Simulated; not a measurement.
# MgF₂ seen along its three axes

Sellaite (MgF₂) (space group P4₂/mnm, No. 136), a = 4.698 Å and c = 3.093 Å. This is the relaxed structure, by PBE.

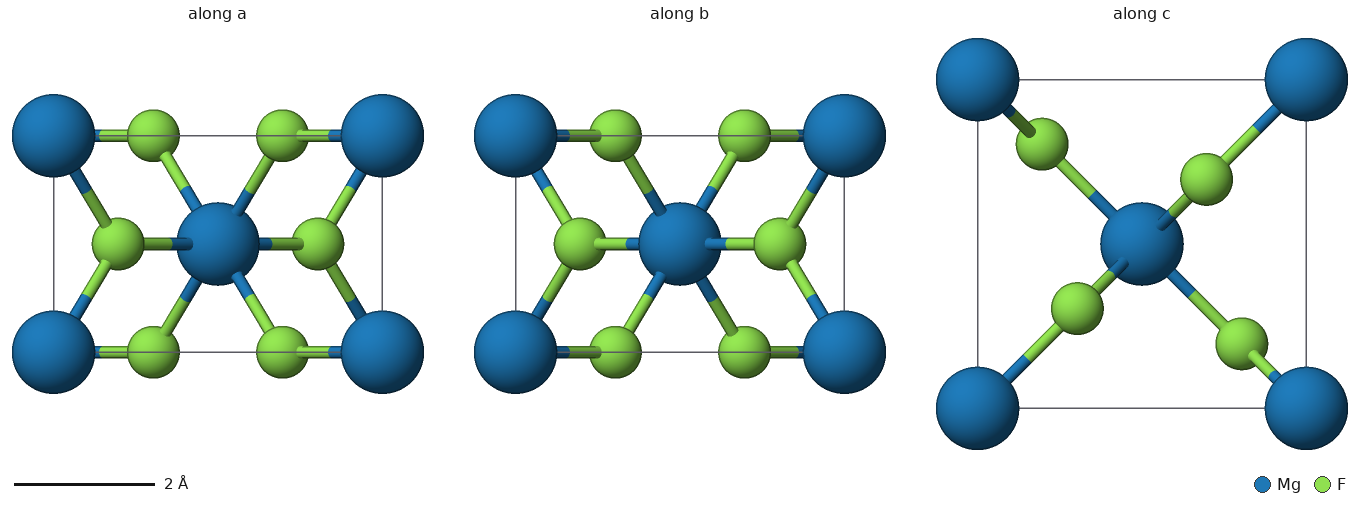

Down c the outline of the cell is a square, 4.70 Å on a side. The other two views show the cell's height c = 3.09 Å.

Atoms that lie behind one another merge in such a view: the 15 balls drawn show at 11 places down a, 11 places down b and 9 places down c.

The run (cell relaxation, PBE, MgF2, 6 atoms, k-mesh 4×4×6, cutoff 420 eV) took 10 s on 2 threads of Arm Neoverse V2, shared host.
